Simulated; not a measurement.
## Run report: Cu, geometry relaxation (part 1 of 2)

- system: Cu (I4/mmm, 1 atom in the cell)
- method: DFT PBEsol, scalar-relativistic, plane waves, PAW, no spin polarisation

The structure derives from a Materials Project entry. It belongs to a series of runs on one base structure; here: relaxed at 2 GPa. Figures and captions count atoms from 1; the log counts them from 0 in places.

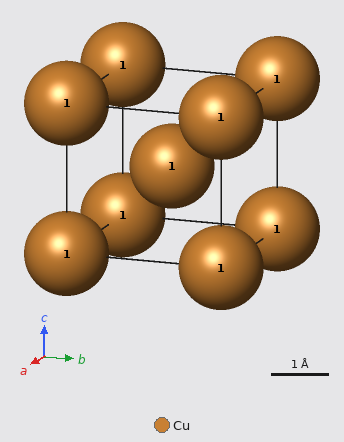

**Figure 1.** The input geometry (spheres-only view of the cell 2 times as large as that of the calculation, set on its symmetry axes, seen slightly off an axis; atoms are numbered from 1 in the order of the input).

**Input file**
```yaml
crystal:
  lattice:
    - [-1.44413991, 1.44413991, 1.3626454446]
    - [1.44413991, -1.44413991, 1.3626454446]
    - [1.44413991, 1.44413991, -1.3626454446]
  atoms:
    - { symbol: Cu, position: [0.0, 0.0, 0.0] }
basis:
  ecutwfc: 420
kpoints:
  mp_grid: { grid: [24, 24, 24] }
hamiltonian:
  xc: pbesol
scf:
  occupations: { method: fermi_dirac, width: 0.15 }
output:
  forces: true
  stress: true
  eigenvalues: true
  write_density: true
  write_potential: true
  elf: true
  volumetric_format: npy
relax:
  adjacent_minimum: "off"
  f_tol: 0.001
  max_steps: 60
  cell: { stress_tol: 0.02, p_target: 2.0 }
```

Run as:
```bash
dft run input.yaml --threads 1 --pin off --max-ram 3072MiB --backend cpu --events-out ev --progress --plain --runs-dir out
```

**Output**
```
Engine: dft, x86_64-unknown-linux-gnu
Pseudopotentials: kind: paw
Pseudopotential: Cu, paw, valence charge 19, recommended cutoff 420 eV (normal), Cu.paw
Functional definition: PBEsol
  exchange = pbesol_x
  correlation = pbesol_c
Crystal: 1 atoms, lattice volume = 11.367 Å³
Basis set: ecut = 420 eV, 225 PW (Γ), exchange–correlation on 36×36×36 points (8 copies of the dense FFT grid, shifted against one another)
Bands: 14, of which v1, the nominal top of the filled ones, is band 10 counted from 1 (9 counted from 0)
Symmetry: 16 space group operations
Space group: I4/mmm (ITA 139), of the structure as read, at distance tolerance 2.2e-5 Å
k-points: 1063 of 13824
Non-local potential: Cu, projectors of the file, l = 0: 3, l = 1: 2, l = 2: 3, l = 3: 1
PAW form: soft (Blöchl's): semilocal exchange-correlation on the pseudo side does not see the compensation charge
PAW frozen core: Cu, regenerated for the run's functional, and the local potential with it (the file was generated under x = pbe(κ = 0.804, μ = 0.2195149727645171), c = pbe(β = 0.06672455060314922))
PAW one-centre angular grid: Cu, 590 points (default); XC on 64 Gauss nodes
Initial density: superposition of atomic densities (neutral atoms: chi_scale 0, normalization atom), corrected by the library's trained network
Initial wavefunctions: pseudopotential atomic-orbital guess
Functional: x = pbesol(κ = 0.804, μ = 0.12345679012345678), c = pbesol(β = 0.046)
SCF iter   1: F=—  HF=-6588.752578 eV  |F-HF|=—  |Δ(HF+E_count)|=         —  Δρ=2.20e-2  dr2=2.84e-2  ethr=1.77e-3  ⟨swp⟩=5.1  Hψ=73604  notcnv=0
preconditioner: auto → none  [metal: Δε(μ)=0.039 eV  Ē_g=17.557 eV  σ=0.150 eV  W_gap=0.06  n_scr=0 (ndim 8)  ℏωp=36.5 eV  f_vac=0.000  D(μ)=0.33/eV (n_scr^D=0)]
SCF iter   2: F=—  HF=-6588.746012 eV  |F-HF|=—  |Δ(HF+E_count)|=   6.57e-3  Δρ=9.53e-4  dr2=3.47e-5  ethr=1.50e-4  ⟨swp⟩=2.8  Hψ=31097  notcnv=0  defer=55
SCF iter   3: F=—  HF=-6588.746008 eV  |F-HF|=—  |Δ(HF+E_count)|=   4.83e-6  Δρ=1.07e-3  dr2=5.27e-5  ethr=1.82e-7  ⟨swp⟩=2.0  Hψ=25112  notcnv=0  defer=55
SCF iter   4: F=—  HF=-6588.746039 eV  |F-HF|=—  |Δ(HF+E_count)|=   3.15e-5  Δρ=1.01e-4  dr2=4.60e-7  ethr=1.82e-7  ⟨swp⟩=1.0  Hψ=14812  notcnv=0  defer=55
iter 5 did not close the SCF: its close was put off for the readings that it lacked (scf_convergence_deferred on its scf_iter line)
SCF iter   5: F=-6588.746039 eV  HF=-6588.746039 eV  |F-HF|=6.87e-10  |Δ(HF+E_count)|=   2.13e-8  Δρ=5.06e-6  dr2=1.25e-9  ethr=2.42e-9  ⟨swp⟩=1.6  Hψ=19034  notcnv=0  defer=55
SCF iter   6: F=-6588.746039 eV  HF=-6588.746039 eV  |F-HF|=9.09e-13  |Δ(HF+E_count)|=   1.31e-9  Δρ=1.53e-7  dr2=8.12e-13  ethr=6.60e-12  ⟨swp⟩=4.8  Hψ=73440  notcnv=0
SCF 1 converged in 6 iterations: F = -6588.746039 eV  dr2 = 8.12e-13
  greatest PAW one-centre occupation: 1.000 electrons in one spin orbital (limit 2), on the Cu atom at site 0 (counted from 0), in its partial waves of l = 0
relax step   1: F+E_penalty+E_count = -6588.74603906 eV  Δ(F+E_penalty+E_count) = +0.000e0 eV  max|allowed force component| = 0.000e0 eV/Å  Δτ_max = 0.0000 Å  P = -0.001 GPa  Ω = 11.367 Å³  (6 SCF iters, dr2 threshold 1.00e-7 eV, accepted)
Crystal: 1 atoms, lattice volume = 11.300 Å³
Initial density: handed on by an earlier stage of this run
Initial wavefunctions: those handed on with the density
iter 1 solved again at ethr=2.13e-6 eV; its pass at ethr=3.10e-3 eV (dr2=4.05e-4 eV) is discarded
SCF iter   1: F=—  HF=-6588.745973 eV  |F-HF|=—  |Δ(HF+E_count)|=         —  Δρ=2.35e-3  dr2=4.00e-4  ethr=2.13e-6  ⟨swp⟩=1.7  Hψ=85580  notcnv=0
preconditioner: auto → none  [metal: Δε(μ)=0.014 eV  Ē_g=17.717 eV  σ=0.150 eV  W_gap=0.02  n_scr=0 (ndim 8)  ℏωp=36.6 eV  f_vac=0.000  D(μ)=0.32/eV (n_scr^D=0)]
SCF iter   2: F=—  HF=-6588.745891 eV  |F-HF|=—  |Δ(HF+E_count)|=   8.17e-5  Δρ=1.83e-4  dr2=2.25e-6  ethr=2.10e-6  ⟨swp⟩=2.1  Hψ=20388  notcnv=0
SCF iter   3: F=—  HF=-6588.745885 eV  |F-HF|=—  |Δ(HF+E_count)|=   6.31e-6  Δρ=1.21e-4  dr2=1.38e-6  ethr=1.18e-8  ⟨swp⟩=2.2  Hψ=23963  notcnv=0
iter 4 did not close the SCF: its close was put off for the readings that it lacked (scf_convergence_deferred on its scf_iter line)
SCF iter   4: F=-6588.745884 eV  HF=-6588.745884 eV  |F-HF|=1.68e-8  |Δ(HF+E_count)|=   3.75e-7  Δρ=1.54e-5  dr2=5.71e-9  ethr=7.25e-9  ⟨swp⟩=2.4  Hψ=20138  notcnv=0
iter 5 did not close the SCF: its close was put off for the readings that it lacked (scf_convergence_deferred on its scf_iter line)
SCF iter   5: F=-6588.745884 eV  HF=-6588.745884 eV  |F-HF|=7.09e-11  |Δ(HF+E_count)|=   2.49e-8  Δρ=5.09e-7  dr2=2.42e-11  ethr=3.00e-11  ⟨swp⟩=2.0  Hψ=25050  notcnv=0
SCF iter   6: F=-6588.745884 eV  HF=-6588.745884 eV  |F-HF|=1.82e-12  |Δ(HF+E_count)|=  3.64e-12  Δρ=4.75e-8  dr2=1.68e-13  ethr=1.00e-12  ⟨swp⟩=4.0  Hψ=64063  notcnv=0
SCF 2 converged in 6 iterations: F = -6588.745884 eV  dr2 = 1.68e-13
relax step   2: F+E_penalty+E_count = -6588.74588423 eV  Δ(F+E_penalty+E_count) = +1.548e-4 eV  max|allowed force component| = 0.000e0 eV/Å  Δτ_max = 0.0000 Å  P = +0.988 GPa  Ω = 11.300 Å³  energy of the carried Pulay correction = +5.077e-5 eV  (6 SCF iters, accepted)
Crystal: 1 atoms, lattice volume = 11.232 Å³
iter 1 solved again at ethr=2.19e-6 eV; its pass at ethr=3.10e-3 eV (dr2=4.15e-4 eV) is discarded
SCF iter   1: F=—  HF=-6588.745390 eV  |F-HF|=—  |Δ(HF+E_count)|=         —  Δρ=2.39e-3  dr2=4.11e-4  ethr=2.19e-6  ⟨swp⟩=1.8  Hψ=86019  notcnv=0
preconditioner: auto → none  [metal: Δε(μ)=0.023 eV  Ē_g=17.791 eV  σ=0.150 eV  W_gap=0.04  n_scr=0 (ndim 8)  ℏωp=36.7 eV  f_vac=0.000  D(μ)=0.32/eV (n_scr^D=0)]
SCF iter   2: F=—  HF=-6588.745305 eV  |F-HF|=—  |Δ(HF+E_count)|=   8.42e-5  Δρ=1.87e-4  dr2=2.28e-6  ethr=2.16e-6  ⟨swp⟩=2.1  Hψ=20456  notcnv=0
SCF iter   3: F=—  HF=-6588.745299 eV  |F-HF|=—  |Δ(HF+E_count)|=   6.44e-6  Δρ=1.23e-4  dr2=1.42e-6  ethr=1.20e-8  ⟨swp⟩=2.2  Hψ=24035  notcnv=0
iter 4 did not close the SCF: its close was put off for the readings that it lacked (scf_convergence_deferred on its scf_iter line)
SCF iter   4: F=-6588.745299 eV  HF=-6588.745299 eV  |F-HF|=1.82e-8  |Δ(HF+E_count)|=   3.84e-7  Δρ=1.59e-5  dr2=6.10e-9  ethr=7.45e-9  ⟨swp⟩=2.2  Hψ=19932  notcnv=0
iter 5 did not close the SCF: its close was put off for the readings that it lacked (scf_convergence_deferred on its scf_iter line)
SCF iter   5: F=-6588.745299 eV  HF=-6588.745299 eV  |F-HF|=7.46e-11  |Δ(HF+E_count)|=   2.73e-8  Δρ=5.17e-7  dr2=2.36e-11  ethr=3.21e-11  ⟨swp⟩=2.0  Hψ=25049  notcnv=0
SCF iter   6: F=-6588.745299 eV  HF=-6588.745299 eV  |F-HF|=9.09e-13  |Δ(HF+E_count)|=    0.00e0  Δρ=5.09e-8  dr2=1.93e-13  ethr=1.00e-12  ⟨swp⟩=4.0  Hψ=64271  notcnv=0
SCF 3 converged in 6 iterations: F = -6588.745299 eV  dr2 = 1.93e-13
relax step   3: F+E_penalty+E_count = -6588.74529855 eV  Δ(F+E_penalty+E_count) = +5.857e-4 eV  max|allowed force component| = 0.000e0 eV/Å  Δτ_max = 0.0000 Å  P = +2.025 GPa  Ω = 11.232 Å³  energy of the carried Pulay correction = +1.025e-4 eV  (6 SCF iters, accepted)
Crystal: 1 atoms, lattice volume = 11.234 Å³
iter 1 solved again at ethr=1.15e-9 eV; its pass at ethr=3.10e-3 eV (dr2=2.19e-7 eV) is discarded
SCF iter   1: F=—  HF=-6588.745317 eV  |F-HF|=—  |Δ(HF+E_count)|=         —  Δρ=5.49e-5  dr2=2.08e-7  ethr=1.15e-9  ⟨swp⟩=2.1  Hψ=92587  notcnv=0
preconditioner: auto → none  [metal: Δε(μ)=0.016 eV  Ē_g=17.803 eV  σ=0.150 eV  W_gap=0.03  n_scr=0 (ndim 8)  ℏωp=36.7 eV  f_vac=0.000  D(μ)=0.32/eV (n_scr^D=0)]
iter 2 did not close the SCF: its close was put off for the readings that it lacked (scf_convergence_deferred on its scf_iter line)
SCF iter   2: F=-6588.745317 eV  HF=-6588.745317 eV  |F-HF|=3.56e-9  |Δ(HF+E_count)|=   2.74e-7  Δρ=6.86e-6  dr2=1.93e-9  ethr=1.10e-9  ⟨swp⟩=2.4  Hψ=20890  notcnv=0
iter 3 did not close the SCF: its close was put off for the readings that it lacked (scf_convergence_deferred on its scf_iter line)
SCF iter   3: F=-6588.745317 eV  HF=-6588.745317 eV  |F-HF|=5.43e-10  |Δ(HF+E_count)|=   2.08e-9  Δρ=3.72e-6  dr2=9.32e-10  ethr=1.02e-11  ⟨swp⟩=2.6  Hψ=24040  notcnv=0
iter 4 did not close the SCF: its close was put off for the readings that it lacked (scf_convergence_deferred on its scf_iter line)
SCF iter   4: F=-6588.745317 eV  HF=-6588.745317 eV  |F-HF|=1.27e-11  |Δ(HF+E_count)|=  2.16e-10  Δρ=4.76e-7  dr2=6.67e-12  ethr=4.90e-12  ⟨swp⟩=2.5  Hψ=20029  notcnv=0
iter 5 did not close the SCF: its close was put off for the readings that it lacked (scf_convergence_deferred on its scf_iter line)
SCF iter   5: F=-6588.745317 eV  HF=-6588.745317 eV  |F-HF|=1.82e-12  |Δ(HF+E_count)|=  1.64e-11  Δρ=1.62e-8  dr2=1.77e-14  ethr=1.00e-12  ⟨swp⟩=1.0  Hψ=14882  notcnv=0
SCF iter   6: F=-6588.745317 eV  HF=-6588.745317 eV  |F-HF|=1.82e-12  |Δ(HF+E_count)|=  1.82e-12  Δρ=2.05e-9  dr2=1.31e-16  ethr=1.00e-12  ⟨swp⟩=3.1  Hψ=53712  notcnv=0
SCF 4 converged in 6 iterations: F = -6588.745317 eV  dr2 = 1.31e-16
relax step   4: F+E_penalty+E_count = -6588.74531668 eV  Δ(F+E_penalty+E_count) = -1.813e-5 eV  max|allowed force component| = 0.000e0 eV/Å  Δτ_max = 0.0000 Å  P = +2.001 GPa  Ω = 11.234 Å³  energy of the carried Pulay correction = +1.014e-4 eV  (6 SCF iters, accepted)
Crystal: 1 atoms, lattice volume = 11.235 Å³
iter 1 solved again at ethr=2.49e-9 eV; its pass at ethr=3.10e-3 eV (dr2=4.73e-7 eV) is discarded
SCF iter   1: F=—  HF=-6588.745338 eV  |F-HF|=—  |Δ(HF+E_count)|=         —  Δρ=7.78e-5  dr2=3.36e-7  ethr=2.49e-9  ⟨swp⟩=2.2  Hψ=93508  notcnv=0
preconditioner: auto → none  [metal: Δε(μ)=0.019 eV  Ē_g=17.802 eV  σ=0.150 eV  W_gap=0.03  n_scr=0 (ndim 8)  ℏωp=36.7 eV  f_vac=0.000  D(μ)=0.32/eV (n_scr^D=0)]
SCF iter   2: F=—  HF=-6588.745338 eV  |F-HF|=—  |Δ(HF+E_count)|=   3.10e-7  Δρ=2.19e-5  dr2=1.63e-8  ethr=1.77e-9  ⟨swp⟩=2.1  Hψ=20518  notcnv=0
SCF iter   3: F=—  HF=-6588.745338 eV  |F-HF|=—  |Δ(HF+E_count)|=   6.10e-9  Δρ=8.26e-6  dr2=3.15e-9  ethr=8.58e-11  ⟨swp⟩=2.5  Hψ=20895  notcnv=0
iter 4 did not close the SCF: its close was put off for the readings that it lacked (scf_convergence_deferred on its scf_iter line)
SCF iter   4: F=-6588.745338 eV  HF=-6588.745338 eV  |F-HF|=2.64e-11  |Δ(HF+E_count)|=  2.99e-10  Δρ=8.60e-7  dr2=3.37e-11  ethr=1.66e-11  ⟨swp⟩=2.2  Hψ=18039  notcnv=0
iter 5 did not close the SCF: its close was put off for the readings that it lacked (scf_convergence_deferred on its scf_iter line)
SCF iter   5: F=-6588.745338 eV  HF=-6588.745338 eV  |F-HF|=9.09e-13  |Δ(HF+E_count)|=  2.91e-11  Δρ=3.26e-8  dr2=3.00e-14  ethr=1.00e-12  ⟨swp⟩=1.0  Hψ=14900  notcnv=0
SCF iter   6: F=-6588.745338 eV  HF=-6588.745338 eV  |F-HF|=9.09e-13  |Δ(HF+E_count)|=  9.09e-13  Δρ=5.54e-9  dr2=8.17e-16  ethr=1.00e-12  ⟨swp⟩=3.2  Hψ=54721  notcnv=0
SCF 5 converged in 6 iterations: F = -6588.745338 eV  dr2 = 8.17e-16
relax step   5: F+E_penalty+E_count = -6588.74533769 eV  Δ(F+E_penalty+E_count) = -2.101e-5 eV  max|allowed force component| = 0.000e0 eV/Å  Δτ_max = 0.0000 Å  P = +1.973 GPa  Ω = 11.235 Å³  energy of the carried Pulay correction = +1.003e-4 eV  (6 SCF iters, accepted)
iter 1 solved again at ethr=7.27e-9 eV; its pass at ethr=3.10e-3 eV (dr2=1.38e-6 eV) is discarded
```

Cost: the PBEsol cell relaxation behind this needed 60 s on one thread of Intel Xeon Platinum 8488C (Sapphire Rapids), with a peak memory of 0.56 GiB. The host was shared, so the time is rough. The program was a development build.
